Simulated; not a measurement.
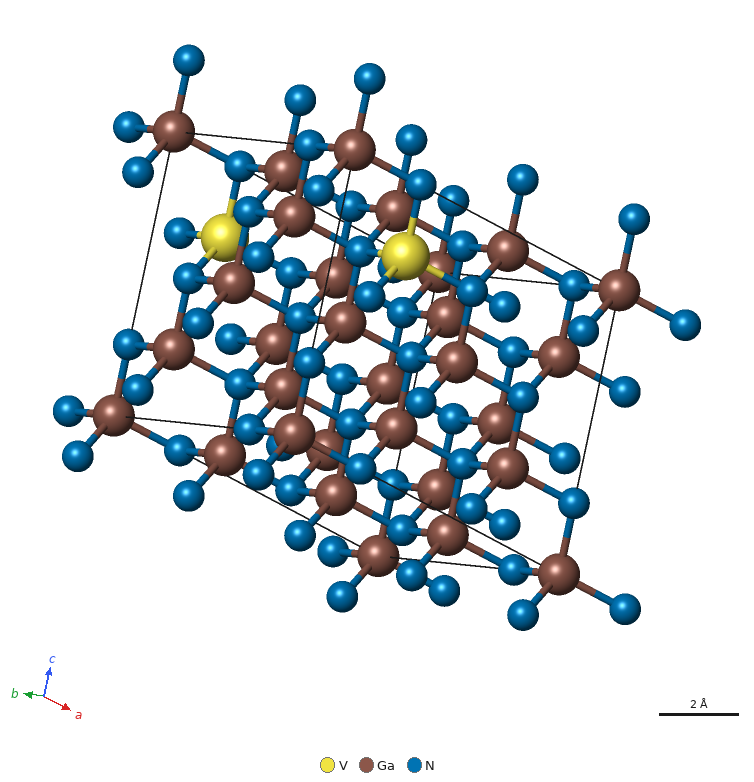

Fig. 1: The structure as given in the input (ball-and-stick view of the cell of the calculation, seen at an oblique angle; bonded neighbours outside the cell are drawn too). Near neighbours in the crystal (not all of them lie inside the picture): V has 4 N at 1.98 Å; Ga has 4 N at 1.97 Å; N has 3 Ga at 1.97 Å and 1 V at 1.98 Å; N has 4 Ga at 1.97 Å.

## Geometry relaxation, with input and output: VGa15N16 (charge −1) (part 1 of 3)

The run: geometry relaxation of VGa15N16 (defect cell, 32 atoms in the cell, total charge −1). Method and program: DFT PBE, scalar-relativistic, plane waves, PAW, spin-polarised.

The structure derives from a Materials Project entry. It belongs to a series of runs on one base structure; here: V on a Ga site (a), charge -1, atoms relaxed at the host's cell, started again with a moment of 1 μB. Figures and captions count atoms from 1; the log counts them from 0 in places.

**Input**
```yaml
crystal:
  lattice:
    - [4.5484769843, 4.5484769843, -4.5484769843]
    - [-4.5484769843, -4.5484769843, -4.5484769843]
    - [-4.5484769843, 4.5484769843, 4.5484769843]
  atoms:
    - { symbol: V, position: [0.25, 0.0, 0.75], spin: 1.0 }
    - { symbol: Ga, position: [0.5006259863, 0.7501999119, 0.75] }
    - { symbol: Ga, position: [0.75, 0.5, 0.75] }
    - { symbol: Ga, position: [0.75, 0.0, 0.25] }
    - { symbol: Ga, position: [0.0001999119, 1.0, 0.0006259863] }
    - { symbol: Ga, position: [0.25, 0.7501999119, 0.0006259863] }
    - { symbol: Ga, position: [0.4998000881, 0.5004260744, -0.0001999119] }
    - { symbol: Ga, position: [0.7504260744, 0.2498000881, -0.0001999119] }
    - { symbol: Ga, position: [0.0001999119, 0.2506259863, 0.75] }
    - { symbol: Ga, position: [0.5006259863, 0.0, 0.5001999119] }
    - { symbol: Ga, position: [0.7495739256, 0.7493740137, 0.4993740137] }
    - { symbol: Ga, position: [-0.0006259863, 0.7493740137, 0.2495739256] }
    - { symbol: Ga, position: [0.25, 0.5, 0.25] }
    - { symbol: Ga, position: [0.4998000881, 0.2498000881, 0.2504260744] }
    - { symbol: Ga, position: [-0.0006259863, 0.4995739256, 0.4993740137] }
    - { symbol: Ga, position: [0.25, 0.2506259863, 0.5001999119] }
    - { symbol: "N", position: [0.25, 0.0, 0.001076074] }
    - { symbol: "N", position: [0.5002911362, 0.7507337784, 0.0002911362] }
    - { symbol: "N", position: [0.7495573578, 0.4995573578, -0.0007337784] }
    - { symbol: "N", position: [0.7504426422, 0.0, 0.4997088638] }
    - { symbol: "N", position: [-0.0002911362, 0.0, 0.2504426422] }
    - { symbol: "N", position: [0.25, 0.7497088638, 0.2504426422] }
    - { symbol: "N", position: [0.4992662216, 0.4995573578, 0.2495573578] }
    - { symbol: "N", position: [0.7495573578, 0.2492662216, 0.2495573578] }
    - { symbol: "N", position: [0.0007337784, 0.2502911362, 0.0002911362] }
    - { symbol: "N", position: [0.501076074, 0.0, 0.75] }
    - { symbol: "N", position: [0.7504426422, 0.7497088638, 0.75] }
    - { symbol: "N", position: [-0.001076074, 0.748923926, 0.498923926] }
    - { symbol: "N", position: [0.25, 0.5004426422, 0.4997088638] }
    - { symbol: "N", position: [0.5002911362, 0.2502911362, 0.5007337784] }
    - { symbol: "N", position: [-0.0002911362, 0.5004426422, 0.75] }
    - { symbol: "N", position: [0.25, 0.251076074, 0.75] }
  host:
    lattice:
      - [0.0, 2.2742384922, 2.2742384922]
      - [2.2742384922, 0.0, 2.2742384922]
      - [2.2742384922, 2.2742384922, 0.0]
    atoms:
      - { symbol: Ga, position: [0.0, 0.0, 0.0] }
      - { symbol: "N", position: [0.75, 0.75, 0.75] }
total_charge: -1
basis:
  ecutwfc: 420
  xc_grid: 2
kpoints:
  mp_grid: { grid: [2, 2, 2], shift: [0.5, 0.5, 0.5] }
hamiltonian:
  xc: pbe
scf:
  occupations: { method: gaussian, width: 0.01 }
output:
  forces: true
  stress: false
  eigenvalues: true
  populations: true
  charged_corrections:
    defect_position: [0.25, 0.0, 0.75]
    epsilon: [[10.9988, 0.0, 0.0], [0.0, 10.9988, 0.0], [0.0, 0.0, 10.9988]]
  write_density: true
  write_potential: true
  elf: true
  volumetric_format: npy
magnetization:
  spin_polarized: true
relax:
  adjacent_minimum: "off"
  f_tol: 0.025
  max_steps: 45
```

Launch command:
```bash
dft run input.yaml --threads 4 --pin off --max-ram 10240MiB --backend cpu --events-out ev --progress --plain --runs-dir out
```

**Log**
```
Engine: dft, aarch64-unknown-linux-gnu
Pseudopotentials: kind: paw
Pseudopotential: V, paw, valence charge 13, recommended cutoff 420 eV (normal), V.paw
Pseudopotential: Ga, paw, valence charge 13, recommended cutoff 420 eV (normal), Ga.paw
Pseudopotential: N, paw, valence charge 5, recommended cutoff 420 eV (normal), N.paw
Functional definition: PBE
  parameter kappa = 0.804
  parameter beta = 0.06672455060314922
  exchange = pbe_x(kappa = kappa, mu = beta*pi^2/3)
  correlation = pbe_c(beta = beta)
Crystal: 32 atoms, lattice volume = 376.407 Å³
Basis set: ecut = 420 eV, 7395 PW (Γ), exchange–correlation on 108×108×108 points (8 copies of the dense FFT grid, shifted against one another)
Bands: 177, of which v1, the nominal top of the filled ones, is band 145 counted from 1 (144 counted from 0)
Symmetry: 24 space group operations
Space group: I-43m (ITA 217), of the structure as read, at distance tolerance 7.2e-5 Å
Magnetic group: BNS 217.78 (UNI 1580), of the structure as read, at distance tolerance 7.2e-5 Å
k-points: 2 of 8 (time reversal used)
Non-local potential: V, projectors of the file, l = 0: 3, l = 1: 2, l = 2: 3, l = 3: 1
Non-local potential: Ga, projectors of the file, l = 0: 2, l = 1: 2, l = 2: 3, l = 3: 1
Non-local potential: N, projectors of the file, l = 0: 2, l = 1: 2, l = 2: 1
PAW form: soft (Blöchl's): semilocal exchange-correlation on the pseudo side does not see the compensation charge
PAW one-centre angular grid: V, 590 points (default); XC on 64 Gauss nodes
PAW one-centre angular grid: Ga, 590 points (default); XC on 64 Gauss nodes
PAW one-centre angular grid: N, 110 points (default); XC on 64 Gauss nodes
Initial density: superposition of atomic densities (chi_scale 0.1, normalization cell, long waves kept (reshape's long-wave potential 0.03 eV rms))
Starting moments: Σ|m| = 1 μB on 1 of 32 sites
Initial wavefunctions: pseudopotential atomic-orbital guess
Functional: x = pbe(κ = 0.804, μ = 0.2195149727645171), c = pbe(β = 0.06672455060314922)
SCF iter   1: F=—  HF=-65811.346876 eV  |F-HF|=—  |Δ(HF+E_count)|=         —  Δρ=4.98e-2 (↑4.98e-2 ↓4.69e-2)  dr2=3.64e1  dr2_m=5.39e-1  M=1.500 μB ∫|m|=1.816 μB  β_m=0.30  ethr=3.10e-3  ⟨swp⟩=4.0  Hψ=2185  notcnv=0  defer=19
Mixer restart at iter 1: flushing history
preconditioner: auto → Resta (q_TF=auto, 2.611 Å⁻¹)  ε∞=5.2  [insulator: Δε(μ)=0.092 eV  Ē_g=15.647 eV  σ=0.010 eV  W_gap=0.67  n_scr=134 (ndim 8)  ℏωp=32.1 eV  f_vac=0.000  D(μ)=38.57/eV (n_scr^D=530)  ε∞_Penn≈5.2]
spin=Collinear: Resta preconditioning applied to the charge; magnetization (m = ρ↑ − ρ↓) channel mixes plain (no charge-response kernel on spin).
SCF iter   2: F=—  HF=-65804.760666 eV  |F-HF|=—  |Δ(HF+E_count)|=    6.59e0  Δρ=3.02e-2 (↑3.02e-2 ↓2.67e-2)  dr2=1.12e1  dr2_m=3.13e-1  M=1.500 μB ∫|m|=1.911 μB  β_m=0.47  ethr=3.10e-3  ⟨swp⟩=2.0  Hψ=999  notcnv=0  defer=105
SCF iter   3: F=—  HF=-65803.199446 eV  |F-HF|=—  |Δ(HF+E_count)|=    1.56e0  Δρ=1.11e-2 (↑1.11e-2 ↓1.05e-2)  dr2=1.06e0  dr2_m=5.52e-2  M=1.743 μB ∫|m|=2.023 μB  β_m=0.65  ethr=3.10e-3  ⟨swp⟩=2.5  Hψ=931  notcnv=0  defer=105
SCF iter   4: F=—  HF=-65803.199423 eV  |F-HF|=—  |Δ(HF+E_count)|=   2.33e-5  Δρ=4.34e-3 (↑4.34e-3 ↓3.48e-3)  dr2=1.11e-1  dr2_m=3.12e-2  M=2.500 μB ∫|m|=2.605 μB  β_m=0.64  ethr=3.67e-4  ⟨swp⟩=2.5  Hψ=1422  notcnv=0  defer=105
SCF iter   5: F=—  HF=-65803.224270 eV  |F-HF|=—  |Δ(HF+E_count)|=         —  Δρ=1.96e-3 (↑1.65e-3 ↓1.96e-3)  dr2=1.30e-2  dr2_m=6.98e-3  M=2.500 μB ∫|m|=2.668 μB  β_m=0.64  ethr=3.83e-5  ⟨swp⟩=3.0  Hψ=1325  notcnv=0  defer=105
Mixer restart at iter 5: flushing history
SCF iter   6: F=—  HF=-65803.235641 eV  |F-HF|=—  |Δ(HF+E_count)|=   1.14e-2  Δρ=9.55e-4 (↑7.51e-4 ↓9.55e-4)  dr2=4.50e-3  dr2_m=1.55e-3  M=2.500 μB ∫|m|=2.687 μB  β_m=0.82  ethr=4.50e-6  ⟨swp⟩=2.0  Hψ=1361  notcnv=0  defer=105
SCF iter   7: F=—  HF=-65803.241268 eV  |F-HF|=—  |Δ(HF+E_count)|=   5.63e-3  Δρ=4.01e-4 (↑3.87e-4 ↓4.01e-4)  dr2=1.19e-3  dr2_m=8.72e-5  M=2.500 μB ∫|m|=2.709 μB  β_m=0.67  ethr=1.56e-6  ⟨swp⟩=2.0  Hψ=1311  notcnv=0  defer=105
SCF iter   8: F=—  HF=-65803.240304 eV  |F-HF|=—  |Δ(HF+E_count)|=   9.64e-4  Δρ=1.14e-4 (↑1.14e-4 ↓8.75e-5)  dr2=9.04e-5  dr2_m=1.12e-5  M=2.500 μB ∫|m|=2.714 μB  β_m=0.84  ethr=4.12e-7  ⟨swp⟩=2.0  Hψ=1289  notcnv=0  defer=105
SCF iter   9: F=—  HF=-65803.240451 eV  |F-HF|=—  |Δ(HF+E_count)|=   1.48e-4  Δρ=2.79e-5 (↑2.77e-5 ↓2.79e-5)  dr2=1.19e-5  dr2_m=8.45e-7  M=2.500 μB ∫|m|=2.716 μB  β_m=0.92  ethr=3.13e-8  ⟨swp⟩=2.0  Hψ=1307  notcnv=0  defer=105
SCF iter  10: F=-65803.240450 eV  HF=-65803.240454 eV  |F-HF|=4.34e-6  |Δ(HF+E_count)|=   2.74e-6  Δρ=2.17e-5 (↑2.17e-5 ↓1.93e-5)  dr2=6.33e-6  dr2_m=8.95e-8  M=2.500 μB ∫|m|=2.716 μB  ethr=4.11e-9  ⟨swp⟩=14.5  Hψ=5699  notcnv=0
SCF 1 converged in 10 iterations: F = -65803.240450 eV  dr2 = 6.33e-6
  greatest PAW one-centre occupation: 1.000 electrons in one spin orbital (limit 2), on the V atom at site 0 (counted from 0), in its partial waves of l = 0
relax step   1: F+E_penalty+E_count = -65803.24044987 eV  Δ(F+E_penalty+E_count) = +0.000e0 eV  max|allowed force component| = 1.421e-3 eV/Å  Δτ_max = 0.0000 Å  (10 SCF iters, dr2 threshold 1.56e-5 eV, accepted)
Initial density: handed on by an earlier stage of this run
Starting moments: Σ|m| = 1 μB on 1 of 32 sites; this step starts from the density that it was given
Initial wavefunctions: those handed on with the density
iter 1 solved again at ethr=1.65e-9 eV; its pass at ethr=3.10e-3 eV (dr2=4.76e-6 eV) is discarded
SCF iter   1: F=—  HF=-65803.240453 eV  |F-HF|=—  |Δ(HF+E_count)|=         —  Δρ=1.74e-5 (↑1.61e-5 ↓1.74e-5)  dr2=4.76e-6  dr2_m=2.19e-8  M=2.500 μB ∫|m|=2.716 μB  β_m=0.65  ethr=1.65e-9  ⟨swp⟩=1.0  Hψ=1664  notcnv=0
preconditioner: auto → Resta (q_TF=auto, 2.611 Å⁻¹)  ε∞=5.1  [insulator: Δε(μ)=0.131 eV  Ē_g=15.812 eV  σ=0.010 eV  W_gap=0.67  n_scr=134 (ndim 8)  ℏωp=32.1 eV  f_vac=0.001  D(μ)=38.57/eV (n_scr^D=530)  ε∞_Penn≈5.1]
spin=Collinear: Resta preconditioning applied to the charge; magnetization (m = ρ↑ − ρ↓) channel mixes plain (no charge-response kernel on spin).
SCF iter   2: F=—  HF=-65803.240453 eV  |F-HF|=—  |Δ(HF+E_count)|=   4.40e-8  Δρ=1.16e-5 (↑1.16e-5 ↓7.38e-6)  dr2=1.36e-6  dr2_m=4.99e-8  M=2.500 μB ∫|m|=2.716 μB  β_m=0.40  ethr=1.65e-9  ⟨swp⟩=2.0  Hψ=1063  notcnv=0
SCF iter   3: F=—  HF=-65803.240453 eV  |F-HF|=—  |Δ(HF+E_count)|=   4.09e-8  Δρ=5.25e-6 (↑5.25e-6 ↓3.51e-6)  dr2=2.44e-7  dr2_m=1.39e-8  M=2.500 μB ∫|m|=2.716 μB  β_m=0.70  ethr=4.71e-10  ⟨swp⟩=2.0  Hψ=852  notcnv=0
SCF iter   4: F=—  HF=-65803.240454 eV  |F-HF|=—  |Δ(HF+E_count)|=   5.59e-7  Δρ=1.39e-6 (↑1.39e-6 ↓1.39e-6)  dr2=6.11e-8  dr2_m=1.26e-9  M=2.500 μB ∫|m|=2.716 μB  β_m=0.85  ethr=8.45e-11  ⟨swp⟩=2.0  Hψ=1283  notcnv=0
SCF iter   5: F=-65803.240454 eV  HF=-65803.240454 eV  |F-HF|=1.06e-8  |Δ(HF+E_count)|=   5.72e-9  Δρ=7.57e-7 (↑7.47e-7 ↓7.57e-7)  dr2=9.91e-9  dr2_m=7.95e-11  M=2.500 μB ∫|m|=2.716 μB  ethr=2.11e-11  ⟨swp⟩=6.0  Hψ=4157  notcnv=0
SCF 2 converged in 5 iterations: F = -65803.240454 eV  dr2 = 9.91e-9
relax step   2: F+E_penalty+E_count = -65803.24045389 eV  Δ(F+E_penalty+E_count) = -4.021e-6 eV  max|allowed force component| = 1.106e-3 eV/Å  Δτ_max = 0.0000 Å  (5 SCF iters, accepted)
```

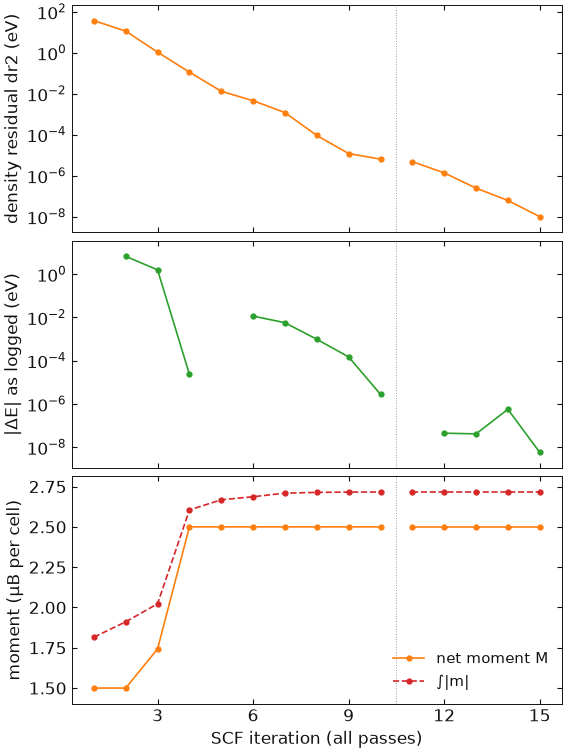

Fig. 2: Convergence of the self-consistent field: density residual dr2, size of the energy change and magnetic moment against the SCF iteration. The dotted lines part the SCF passes of the relaxation: geometry steps, rejected trials and re-solves on a re-selected basis. The passes take 10 and 5 iterations. The net moment goes from 1.5 to 2.5 μB per cell.

```
SCF converged after 5 iterations
Magnetization: 2.5000 μB (145.7500 up, 143.2500 down)
Absolute magnetization: 2.6981 μB (∫|ρ↑−ρ↓|, with the PAW one-centre terms)
Spin contamination: 0.0348 ħ² per cell (⟨S²⟩ above its minimum at these occupations)
Per-site moments (μB) at R_I (Å): [(1.4943377217105804, 0.8159356537910549), (0.005763595125225935, 0.811302626403878), (0.002418826302559606, 0.8110141971032996), (0.002418826302559408, 0.8110141971032997), (0.005763595125226029, 0.811302626403878), (0.005763595125226002, 0.8113026264038777), (0.0057635951252260655, 0.8113026264038776), (0.005763595125225999, 0.811302626403878), (0.005763595125225815, 0.8113026264038777), (0.0057635951252261045, 0.811302626403878), (0.005763595125226062, 0.8113026264038777), (0.0057635951252259406, 0.8113026264038781), (0.0024188263025593593, 0.8110141971032997), (0.0057635951252259805, 0.8113026264038778), (0.005763595125226172, 0.8113026264038781), (0.005763595125226102, 0.8113026264038782), (-0.01714767878434433, 0.8113026264038777), (0.012578231813579296, 0.8110141971032997), (0.012578231813579397, 0.8110141971032999), (0.012578231813579558, 0.8110141971033007), (0.012578231813579466, 0.8110141971033), (0.012578231813579345, 0.8110141971032999), (0.012578231813579354, 0.8110141971032997), (0.012578231813579373, 0.8110141971032999), (0.012578231813579381, 0.8110141971033), (-0.01714767878434507, 0.811302626403878), (0.012578231813579298, 0.8110141971032998), (-0.017147678784344644, 0.8113026264038777), (0.012578231813579439, 0.8110141971033001), (0.012578231813579477, 0.8110141971033001), (0.01257823181357935, 0.8110141971032996), (-0.01714767878434464, 0.8113026264038776)]
Free energy (F): -65803.240454 eV
Harris-Foulkes:  -65803.240454 eV  (|F-HF|=1.06e-8)
Internal energy: -65803.238526 eV  (E = F + TS)
E sigma→0 (E₀):  -65803.239490 eV
Entropy (-TS):   -0.001928 eV (-0.060 meV/atom)
Fermi energy:    12.362539 eV
--- Per-component energies (eV) ---
  E_band       = -357.738664
  E_kinetic    = 4175.602828
  E_local      = -30900.439643  (includes V_loc(G=0)·N_el)
  E_nonlocal   = 7119.208826
  E_hartree    = 14141.576918
  E_xc         = -2128.973304
  E_vxc        = -2261.702097  (∫ρ·V_xc dr)
  E_paw        = -33043.002960  (= ΣΔE_a)
  E_vpaw       = -6773.553799  (= ΣTr[D̂ρ^β])
  E_aug_tail   = 0.000825  (compensation charges beyond the density's cutoff)
  E_ewald      = -25167.212017
  E_smearing   = -0.001928  (= −TS)
  E_closure    = 0.000000  (closes the sum)
  E_deformation_potential = -17.659005  (in the stress; not in F)
  Σ components = -65803.240454   (vs F -65803.240454, Δ=0.00e0)
```

Cost: a run of the PBE relaxation behind this (32 atoms in its input) needed 35 s on 4 threads of Arm Neoverse V2, with a peak memory of 1.5 GiB. The machine was shared, so the time is rough. The program was a development build.
